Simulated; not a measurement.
# BeMgH₂ (quintet): the correlation ladder, 6-31G

How much of the correlation energy of BeMgH₂ (quintet) does each wave-function method recover here?

Program: an electronic-structure code, Gaussian basis. Level of theory: 6-31G, core rule «outside noble gas», up to 6 orbitals frozen. These are calculated values, not measurements.

To be run: UHF; CCSD(T) on ROHF; CCSD(T) on UHF; BCCD(T) on ROHF; CISD as a restricted active space (open shells left free, so some higher excitations enter); CCSDT(Q) on ROHF; CCSDT(Q) on UHF; CISDTQ; CCSDTQ on ROHF; CCSDTQ on UHF; CASSCF and MRCISD+Q, 6 electrons in 10 orbitals; CASSCF and NEVPT2, 6 electrons in 10 orbitals; Full CI.

23 further runs of the same task are left out: 3 for a known fault of the program, 9 that didn't finish, 11 set aside as unsound or not needed. Runs told in other sessions of the task aren't counted.

## (1) The geometry

The geometry is a PBE0/def2-TZVP stationary point (not a proven minimum) of the parent state, kept for this charge and spin.

4 atoms, charge 0, spin multiplicity 5.

Atoms are counted from 1 here; the program's logs count them from 0.

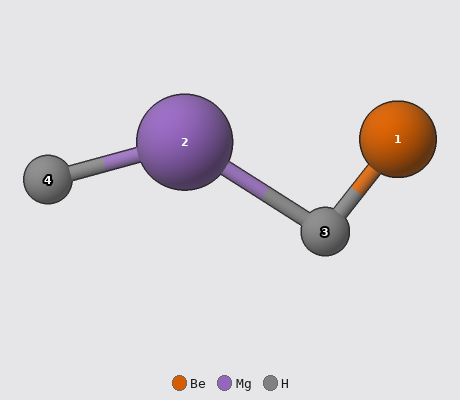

The structure; beryllium orange, magnesium purple, hydrogen grey; atoms are numbered from 1 in the order of the file.

In the tables R marks a restricted open-shell determinant and U an unrestricted one; 'valence' is the active space of 6 electrons in 10 orbitals; energies count from the table's Hartree-Fock row.

## (2) UHF

Input file in.yaml:

```yaml
crystal:
  periodic: [false, false, false]
  atoms:
    - {symbol: Be, position_ang: [0.000000, -0.064014, 1.914191]}
    - {symbol: Mg, position_ang: [0.000000, -0.036767, -0.656886]}
    - {symbol: H, position_ang: [0.000000, 1.049072, 1.031751]}
    - {symbol: H, position_ang: [0.000000, 0.409865, -2.307047]}
basis:
  gaussian: {orbitals: 6-31G}
magnetization: {spin_polarized: true, initial_magnetization: 4}
hamiltonian: {xc: hf}
output: {orbitals: {seedname: orbitals}}
```

Started as:

```console
> dft run in.yaml --threads 1 --pin off --events-out ev --progress --plain --max-ram 2393MiB
```

Output:

```text
Functional definition: HF
  name "HF"
  cite "Fock, Z. Phys. 61, 126 (1930) doi:10.1007/BF01340294"
  parent pbe
  exchange = exact_x
  correlation = 0
321 factors; integrals over basis functions are off by at most 2.2e-4 eV
mean field evaluation 1: about -5852.4019 eV, gradient 7.3e0 eV
mean field evaluation 2: about -5852.4468 eV, gradient 7.3e0 eV
mean field evaluation 4: about -5853.8604 eV, gradient 1.7e0 eV
mean field evaluation 8: about -5854.0489 eV, gradient 1.5e-1 eV
mean field evaluation 16: about -5850.6805 eV, gradient 7.4e0 eV
mean field evaluation 32: about -5852.4933 eV, gradient 3.1e0 eV
mean field evaluation 64: about -5852.0412 eV, gradient 3.2e0 eV
mean field -5854.05149516 eV, -215.1324244286 hartree, gradient 1.9e-5 eV, S^2 6.002124; 3 other end points of the search recorded, 0 dependent functions left out
reference -5854.05149516 eV, -215.1324244286 hartree; 11, 7 occupied and 15, 19 virtual orbitals, 321 factors
Total energy: -5854.05149516 eV, -215.1324244286 hartree
```

Run time: 0.24 s. Hardware: 1 thread of Arm Neoverse V2, shared host.

From the report: ⟨S²⟩ of the determinant 6.002 (pure quintet: 6.00).

## (3) CCSD(T) on ROHF

in.yaml: that of step 2 with these lines changed.

```diff
@@ -9,4 +9,3 @@
   gaussian: {orbitals: 6-31G}
-magnetization: {spin_polarized: true, initial_magnetization: 4}
-hamiltonian: {xc: hf}
-output: {orbitals: {seedname: orbitals}}
+magnetization: {spin_polarized: false, initial_magnetization: 4}
+correlation: {method: ccsd_t, electrons: outside_noble_gas}
```

Launched as before.

Output:

```text
Functional definition: HF
  name "HF"
  cite "Fock, Z. Phys. 61, 126 (1930) doi:10.1007/BF01340294"
  parent pbe
  exchange = exact_x
  correlation = 0
321 factors; integrals over basis functions are off by at most 2.2e-4 eV
mean field evaluation 1: about -5851.9670 eV, gradient 9.6e0 eV
mean field evaluation 2: about -5852.0101 eV, gradient 9.6e0 eV
mean field evaluation 4: about -5853.9708 eV, gradient 1.4e0 eV
mean field evaluation 8: about -5854.0379 eV, gradient 1.4e-1 eV
mean field evaluation 16: about -5853.6273 eV, gradient 3.6e0 eV
mean field evaluation 32: about -5853.9071 eV, gradient 1.5e0 eV
mean field evaluation 64: about -5852.7863 eV, gradient 2.5e-4 eV
mean field evaluation 96: about -5851.0157 eV, gradient 6.1e-4 eV
mean field -5854.03867436 eV, -215.1319532729 hartree, gradient 2.1e-6 eV, S^2 6.000000; 9 other end points of the search recorded, 0 dependent functions left out
mean field evaluation 128: about -5853.4522 eV, gradient 3.4e0 eV
determinant -5854.03867436 eV, -215.1319532729 hartree, with singles and doubles -5855.07943709 eV, -215.1702005977 hartree
determinant -5852.78631907 eV, -215.0859300647 hartree, with singles and doubles -5853.68256774 eV, -215.1188665958 hartree
determinant -5852.65428743 eV, -215.0810779914 hartree, with singles and doubles -5853.57814005 eV, -215.1150289490 hartree
determinant -5851.58547042 eV, -215.0417996907 hartree, with singles and doubles -5852.85133178 eV, -215.0883192379 hartree
determinant -5851.02237880 eV, -215.0211064556 hartree, with singles and doubles -5851.97492768 eV, -215.0561119811 hartree
determinant -5851.01566749 eV, -215.0208598194 hartree, with singles and doubles -5852.12351400 eV, -215.0615724277 hartree
6 core orbitals not correlated: weight in the atoms' cores, before any rotation towards them, 1.000 or more for the frozen orbitals, at most 0.000 for the correlated occupied ones
reference -5854.03867436 eV, -215.1319532729 hartree; 5, 1 occupied and 15, 19 virtual orbitals, 321 factors
second order -0.67109371 eV of doubles, -0.00710393 eV of singles
cycle   1  -1.04077353 eV  change   -1.1e-5 eV  update   1.4e-3
cycle   2  -1.04095026 eV  change   -1.8e-4 eV  update   1.1e-3
cycle   3  -1.04102610 eV  change   -7.6e-5 eV  update   4.3e-4
cycle   4  -1.04114540 eV  change   -1.2e-4 eV  update   2.7e-4
cycle   5  -1.04133652 eV  change   -1.9e-4 eV  update   1.1e-4
cycle   6  -1.04142468 eV  change   -8.8e-5 eV  update   3.4e-5
cycle   7  -1.04145707 eV  change   -3.2e-5 eV  update   1.3e-5
cycle   8  -1.04145587 eV  change    1.2e-6 eV  update   5.8e-6
perturbative correction -0.03356450 eV, -0.0012334726 hartree
Total energy: -5855.11369473 eV, -215.1714595428 hartree
```

Run time: 0.6 s. Hardware: 1 thread of Arm Neoverse V2, shared host.

From the report: correlation -1.0750 eV; T1 0.041; largest double amplitude 0.08.

## (4) CCSD(T) on UHF

in.yaml: that of step 3 with these lines changed.

```diff
@@ -9,3 +9,3 @@
   gaussian: {orbitals: 6-31G}
-magnetization: {spin_polarized: false, initial_magnetization: 4}
+magnetization: {spin_polarized: true, initial_magnetization: 4}
 correlation: {method: ccsd_t, electrons: outside_noble_gas}
```

The command is unchanged.

Output:

```text
Functional definition: HF
  name "HF"
  cite "Fock, Z. Phys. 61, 126 (1930) doi:10.1007/BF01340294"
  parent pbe
  exchange = exact_x
  correlation = 0
321 factors; integrals over basis functions are off by at most 2.2e-4 eV
mean field evaluation 1: about -5852.4019 eV, gradient 7.3e0 eV
mean field evaluation 2: about -5852.4468 eV, gradient 7.3e0 eV
mean field evaluation 4: about -5853.8604 eV, gradient 1.7e0 eV
mean field evaluation 8: about -5854.0489 eV, gradient 1.5e-1 eV
mean field evaluation 16: about -5853.3993 eV, gradient 3.4e0 eV
mean field evaluation 32: about -5853.9290 eV, gradient 1.2e0 eV
mean field evaluation 64: about -5852.6749 eV, gradient 1.4e-2 eV
mean field evaluation 96: about -5852.1255 eV, gradient 2.4e0 eV
mean field -5854.05149516 eV, -215.1324244286 hartree, gradient 2.4e-6 eV, S^2 6.002124; 6 other end points of the search recorded, 0 dependent functions left out
determinant -5854.05149516 eV, -215.1324244286 hartree, with singles and doubles -5855.08016572 eV, -215.1702273744 hartree
determinant -5852.79715497 eV, -215.0863282768 hartree, with singles and doubles -5853.68318513 eV, -215.1188892844 hartree
determinant -5852.67490320 eV, -215.0818356071 hartree, with singles and doubles -5853.58290904 eV, -215.1152042063 hartree
6 core orbitals not correlated: weight in the atoms' cores, before any rotation towards them, 1.000 or more for the frozen orbitals, at most 0.000 for the correlated occupied ones
reference -5854.05149516 eV, -215.1324244286 hartree; 5, 1 occupied and 15, 19 virtual orbitals, 321 factors
second order -0.66812555 eV of doubles, -0.00000000 eV of singles
cycle   1  -1.02866487 eV  change    5.7e-6 eV  update   1.4e-3
cycle   2  -1.02882307 eV  change   -1.6e-4 eV  update   1.1e-3
cycle   3  -1.02890405 eV  change   -8.1e-5 eV  update   4.2e-4
cycle   4  -1.02903074 eV  change   -1.3e-4 eV  update   2.6e-4
cycle   5  -1.02922496 eV  change   -1.9e-4 eV  update   1.1e-4
cycle   6  -1.02930543 eV  change   -8.0e-5 eV  update   3.1e-5
cycle   7  -1.02933374 eV  change   -2.8e-5 eV  update   1.3e-5
cycle   8  -1.02933211 eV  change    1.6e-6 eV  update   5.6e-6
perturbative correction -0.03315974 eV, -0.0012185980 hartree
Total energy: -5855.11398701 eV, -215.1714702839 hartree
```

Run time: 0.54 s. Hardware: 1 thread of Arm Neoverse V2, shared host.

From the report: ⟨S²⟩ of the determinant 6.002 (pure quintet: 6.00); correlation -1.0625 eV; T1 0.040; largest double amplitude 0.08.

## (5) BCCD(T) on ROHF

in.yaml: that of step 4 with these lines changed.

```diff
@@ -9,3 +9,3 @@
   gaussian: {orbitals: 6-31G}
-magnetization: {spin_polarized: true, initial_magnetization: 4}
-correlation: {method: ccsd_t, electrons: outside_noble_gas}
+magnetization: {spin_polarized: false, initial_magnetization: 4}
+correlation: {method: bccd_t, electrons: outside_noble_gas}
```

Launched as before.

Output:

```text
Functional definition: HF
  name "HF"
  cite "Fock, Z. Phys. 61, 126 (1930) doi:10.1007/BF01340294"
  parent pbe
  exchange = exact_x
  correlation = 0
321 factors; integrals over basis functions are off by at most 2.2e-4 eV
mean field evaluation 1: about -5851.9670 eV, gradient 9.6e0 eV
mean field evaluation 2: about -5852.0101 eV, gradient 9.6e0 eV
mean field evaluation 4: about -5853.9708 eV, gradient 1.4e0 eV
mean field evaluation 8: about -5854.0379 eV, gradient 1.4e-1 eV
mean field evaluation 16: about -5853.6273 eV, gradient 3.6e0 eV
mean field evaluation 32: about -5853.9071 eV, gradient 1.5e0 eV
mean field evaluation 64: about -5852.7863 eV, gradient 2.5e-4 eV
mean field evaluation 96: about -5851.0157 eV, gradient 6.1e-4 eV
mean field -5854.03867436 eV, -215.1319532729 hartree, gradient 2.1e-6 eV, S^2 6.000000; 9 other end points of the search recorded, 0 dependent functions left out
mean field evaluation 128: about -5853.4522 eV, gradient 3.4e0 eV
determinant -5854.03867436 eV, -215.1319532729 hartree, with singles and doubles -5855.07943709 eV, -215.1702005977 hartree
determinant -5852.78631907 eV, -215.0859300647 hartree, with singles and doubles -5853.68256774 eV, -215.1188665958 hartree
determinant -5852.65428743 eV, -215.0810779914 hartree, with singles and doubles -5853.57814005 eV, -215.1150289490 hartree
determinant -5851.58547042 eV, -215.0417996907 hartree, with singles and doubles -5852.85133178 eV, -215.0883192379 hartree
determinant -5851.02237880 eV, -215.0211064556 hartree, with singles and doubles -5851.97492768 eV, -215.0561119811 hartree
determinant -5851.01566749 eV, -215.0208598194 hartree, with singles and doubles -5852.12351400 eV, -215.0615724277 hartree
6 core orbitals not correlated: weight in the atoms' cores, before any rotation towards them, 1.000 or more for the frozen orbitals, at most 0.000 for the correlated occupied ones
reference -5854.03867436 eV, -215.1319532729 hartree; 5, 1 occupied and 15, 19 virtual orbitals, 321 factors
second order -0.67109371 eV of doubles, -0.00710393 eV of singles
cycle   1  -1.04140806 eV  change   -6.5e-4 eV  update   1.0e-2
cycle   2  -1.03713306 eV  change    4.3e-3 eV  update   3.7e-3
cycle   3  -1.03611998 eV  change    1.0e-3 eV  update   2.1e-3
cycle   4  -1.03670351 eV  change   -5.8e-4 eV  update   1.3e-3
cycle   5  -1.03700453 eV  change   -3.0e-4 eV  update   6.0e-4
cycle   6  -1.03704031 eV  change   -3.6e-5 eV  update   2.1e-4
cycle   7  -1.03707064 eV  change   -3.0e-5 eV  update   1.1e-4
cycle   8  -1.03708302 eV  change   -1.2e-5 eV  update   5.8e-5
cycle   9  -1.03708096 eV  change    2.1e-6 eV  update   2.6e-5
cycle  10  -1.03708203 eV  change   -1.1e-6 eV  update   9.8e-6
cycle  11  -1.03708197 eV  change    5.5e-8 eV  update   3.9e-6
perturbative correction -0.03785280 eV, -0.0013910649 hartree
Total energy: -5855.11360914 eV, -215.1714563972 hartree
```

It took 0.69 s on 1 thread of Arm Neoverse V2, shared host.

From the report: correlation -1.0749 eV; largest double amplitude 0.08.

## (6) CISD as a restricted active space (open shells left free, so some higher excitations enter)

in.yaml: that of step 5 with these lines changed.

```diff
@@ -10,2 +10,2 @@
 magnetization: {spin_polarized: false, initial_magnetization: 4}
-correlation: {method: bccd_t, electrons: outside_noble_gas}
+correlation: {active_space: {ras: {orbitals: [1, 4, 15], electrons: 6, max_holes: 2, max_particles: 2}, fixed_orbitals: true}}
```

Same command.

Output:

```text
Functional definition: HF
  name "HF"
  cite "Fock, Z. Phys. 61, 126 (1930) doi:10.1007/BF01340294"
  parent pbe
  exchange = exact_x
  correlation = 0
321 factors; integrals over basis functions are off by at most 2.2e-4 eV
mean field evaluation 1: about -5851.9670 eV, gradient 9.6e0 eV
mean field evaluation 2: about -5852.0101 eV, gradient 9.6e0 eV
mean field evaluation 4: about -5853.9708 eV, gradient 1.4e0 eV
mean field evaluation 8: about -5854.0379 eV, gradient 1.4e-1 eV
mean field evaluation 16: about -5853.9145 eV, gradient 1.1e0 eV
mean field -5854.03867436 eV, -215.1319532729 hartree, gradient 2.1e-6 eV, S^2 6.000000; 4 other end points of the search recorded, 0 dependent functions left out
reference -5854.03867436 eV, -215.1319532729 hartree; 11, 7 occupied and 15, 19 virtual orbitals, 321 factors
state -5855.08229467 eV, -215.1703056117 hartree
Total energy: -5855.08229467 eV, -215.1703056117 hartree
```

It took 0.45 s on 1 thread of Arm Neoverse V2, shared host.

From the report: 3,652 determinants.

## (7) CCSDT(Q) on ROHF

in.yaml: that of step 6 with these lines changed.

```diff
@@ -10,2 +10,2 @@
 magnetization: {spin_polarized: false, initial_magnetization: 4}
-correlation: {active_space: {ras: {orbitals: [1, 4, 15], electrons: 6, max_holes: 2, max_particles: 2}, fixed_orbitals: true}}
+correlation: {method: ccsdt_q, electrons: outside_noble_gas}
```

The command is unchanged.

Output:

```text
Functional definition: HF
  name "HF"
  cite "Fock, Z. Phys. 61, 126 (1930) doi:10.1007/BF01340294"
  parent pbe
  exchange = exact_x
  correlation = 0
561 factors; integrals over basis functions are off by at most 1.9e-7 eV
mean field evaluation 1: about -5851.9670 eV, gradient 9.6e0 eV
mean field evaluation 2: about -5852.0102 eV, gradient 9.6e0 eV
mean field evaluation 4: about -5853.9709 eV, gradient 1.4e0 eV
mean field evaluation 8: about -5854.0381 eV, gradient 1.4e-1 eV
mean field evaluation 16: about -5853.6272 eV, gradient 3.6e0 eV
mean field evaluation 32: about -5853.9112 eV, gradient 1.5e0 eV
mean field evaluation 64: about -5852.7865 eV, gradient 2.5e-4 eV
mean field evaluation 96: about -5851.0158 eV, gradient 6.3e-4 eV
mean field evaluation 128: about -5850.9422 eV, gradient 1.9e-1 eV
mean field -5854.03884433 eV, -215.1319595192 hartree, gradient 2.1e-6 eV, S^2 6.000000; 9 other end points of the search recorded, 0 dependent functions left out
determinant -5854.03884433 eV, -215.1319595192 hartree, with singles and doubles -5855.07961477 eV, -215.1702071272 hartree
determinant -5852.78648940 eV, -215.0859363244 hartree, with singles and doubles -5853.68274605 eV, -215.1188731488 hartree
determinant -5852.65446124 eV, -215.0810843790 hartree, with singles and doubles -5853.57832047 eV, -215.1150355794 hartree
determinant -5851.58564666 eV, -215.0418061677 hartree, with singles and doubles -5852.85152050 eV, -215.0883261732 hartree
determinant -5851.02256634 eV, -215.0211133475 hartree, with singles and doubles -5851.97511975 eV, -215.0561190396 hartree
determinant -5851.01584514 eV, -215.0208663478 hartree, with singles and doubles -5852.12369262 eV, -215.0615789920 hartree
6 core orbitals not correlated: weight in the atoms' cores, before any rotation towards them, 1.000 or more for the frozen orbitals, at most 0.000 for the correlated occupied ones
reference -5854.03884433 eV, -215.1319595192 hartree; 5, 1 occupied and 15, 19 virtual orbitals, 561 factors
second order -0.67110130 eV of doubles, -0.00710386 eV of singles
cycle   1  -0.87203869 eV  change   -1.9e-1 eV  update   5.9e-2
cycle   2  -1.04832013 eV  change   -1.8e-1 eV  update   3.8e-2
cycle   3  -1.07988106 eV  change   -3.2e-2 eV  update   1.9e-2
cycle   4  -1.08976631 eV  change   -9.9e-3 eV  update   9.0e-3
cycle   5  -1.09313788 eV  change   -3.4e-3 eV  update   5.7e-3
cycle   6  -1.09468873 eV  change   -1.6e-3 eV  update   3.5e-3
cycle   7  -1.09743163 eV  change   -2.7e-3 eV  update   2.3e-3
cycle   8  -1.09920360 eV  change   -1.8e-3 eV  update   1.2e-3
cycle   9  -1.09920420 eV  change   -6.0e-7 eV  update   6.1e-4
cycle  10  -1.09936619 eV  change   -1.6e-4 eV  update   3.2e-4
cycle  11  -1.09939377 eV  change   -2.8e-5 eV  update   1.6e-4
cycle  12  -1.09942630 eV  change   -3.3e-5 eV  update   6.7e-5
cycle  13  -1.09942743 eV  change   -1.1e-6 eV  update   3.3e-5
cycle  14  -1.09940711 eV  change    2.0e-5 eV  update   1.7e-5
cycle  15  -1.09940218 eV  change    4.9e-6 eV  update   8.3e-6
cycle  16  -1.09940210 eV  change    7.7e-8 eV  update   4.6e-6
cycle  17  -1.09940462 eV  change   -2.5e-6 eV  update   2.7e-6
cycle  18  -1.09940525 eV  change   -6.3e-7 eV  update   1.4e-6
cycle  19  -1.09940482 eV  change    4.3e-7 eV  update   7.5e-7
cycle  20  -1.09940423 eV  change    5.9e-7 eV  update   5.2e-7
cycle  21  -1.09940384 eV  change    3.9e-7 eV  update   3.0e-7
perturbative correction -0.00093223 eV, -0.0000342587 hartree
Total energy: -5855.13918040 eV, -215.1723961237 hartree
```

Run time: 1.8 s. Hardware: 1 thread of Arm Neoverse V2, shared host.

From the report: correlation -1.1003 eV; T1 0.047; largest double amplitude 0.09.

## (8) CCSDT(Q) on UHF

in.yaml: that of step 7 with these lines changed.

```diff
@@ -9,3 +9,3 @@
   gaussian: {orbitals: 6-31G}
-magnetization: {spin_polarized: false, initial_magnetization: 4}
+magnetization: {spin_polarized: true, initial_magnetization: 4}
 correlation: {method: ccsdt_q, electrons: outside_noble_gas}
```

Launched as before.

Output:

```text
Functional definition: HF
  name "HF"
  cite "Fock, Z. Phys. 61, 126 (1930) doi:10.1007/BF01340294"
  parent pbe
  exchange = exact_x
  correlation = 0
561 factors; integrals over basis functions are off by at most 1.9e-7 eV
mean field evaluation 1: about -5852.4019 eV, gradient 7.3e0 eV
mean field evaluation 2: about -5852.4470 eV, gradient 7.3e0 eV
mean field evaluation 4: about -5853.8605 eV, gradient 1.7e0 eV
mean field evaluation 8: about -5854.0490 eV, gradient 1.5e-1 eV
mean field evaluation 16: about -5853.3992 eV, gradient 3.4e0 eV
mean field evaluation 32: about -5853.9279 eV, gradient 1.2e0 eV
mean field evaluation 64: about -5852.6751 eV, gradient 1.4e-2 eV
mean field evaluation 96: about -5852.1256 eV, gradient 2.4e0 eV
mean field -5854.05166527 eV, -215.1324306798 hartree, gradient 2.4e-6 eV, S^2 6.002124; 6 other end points of the search recorded, 0 dependent functions left out
determinant -5854.05166527 eV, -215.1324306798 hartree, with singles and doubles -5855.08034324 eV, -215.1702338981 hartree
determinant -5852.79732557 eV, -215.0863345461 hartree, with singles and doubles -5853.68336362 eV, -215.1188958440 hartree
determinant -5852.67507768 eV, -215.0818420190 hartree, with singles and doubles -5853.58308986 eV, -215.1152108514 hartree
6 core orbitals not correlated: weight in the atoms' cores, before any rotation towards them, 1.000 or more for the frozen orbitals, at most 0.000 for the correlated occupied ones
reference -5854.05166527 eV, -215.1324306798 hartree; 5, 1 occupied and 15, 19 virtual orbitals, 561 factors
second order -0.66813302 eV of doubles, -0.00000000 eV of singles
cycle   1  -0.86101620 eV  change   -1.9e-1 eV  update   5.8e-2
cycle   2  -1.03546779 eV  change   -1.7e-1 eV  update   3.7e-2
cycle   3  -1.06699684 eV  change   -3.2e-2 eV  update   1.9e-2
cycle   4  -1.07739238 eV  change   -1.0e-2 eV  update   9.1e-3
cycle   5  -1.08082828 eV  change   -3.4e-3 eV  update   5.7e-3
cycle   6  -1.08220770 eV  change   -1.4e-3 eV  update   3.5e-3
cycle   7  -1.08486148 eV  change   -2.7e-3 eV  update   2.3e-3
cycle   8  -1.08668135 eV  change   -1.8e-3 eV  update   1.2e-3
cycle   9  -1.08673145 eV  change   -5.0e-5 eV  update   6.3e-4
cycle  10  -1.08690239 eV  change   -1.7e-4 eV  update   3.3e-4
cycle  11  -1.08693094 eV  change   -2.9e-5 eV  update   1.6e-4
cycle  12  -1.08696260 eV  change   -3.2e-5 eV  update   6.8e-5
cycle  13  -1.08696546 eV  change   -2.9e-6 eV  update   3.3e-5
cycle  14  -1.08694585 eV  change    2.0e-5 eV  update   1.8e-5
cycle  15  -1.08693887 eV  change    7.0e-6 eV  update   8.8e-6
cycle  16  -1.08693784 eV  change    1.0e-6 eV  update   4.8e-6
cycle  17  -1.08693993 eV  change   -2.1e-6 eV  update   2.8e-6
cycle  18  -1.08694086 eV  change   -9.3e-7 eV  update   1.4e-6
cycle  19  -1.08694069 eV  change    1.7e-7 eV  update   7.5e-7
cycle  20  -1.08694014 eV  change    5.5e-7 eV  update   4.7e-7
cycle  21  -1.08693976 eV  change    3.8e-7 eV  update   3.2e-7
perturbative correction -0.00109094 eV, -0.0000400912 hartree
Total energy: -5855.13969596 eV, -215.1724150704 hartree
```

Wall time 1.6 s (1 thread of Arm Neoverse V2, shared host).

From the report: ⟨S²⟩ of the determinant 6.002 (pure quintet: 6.00); correlation -1.0880 eV; T1 0.046; largest double amplitude 0.09.

(Continued in part 2 of 2.)
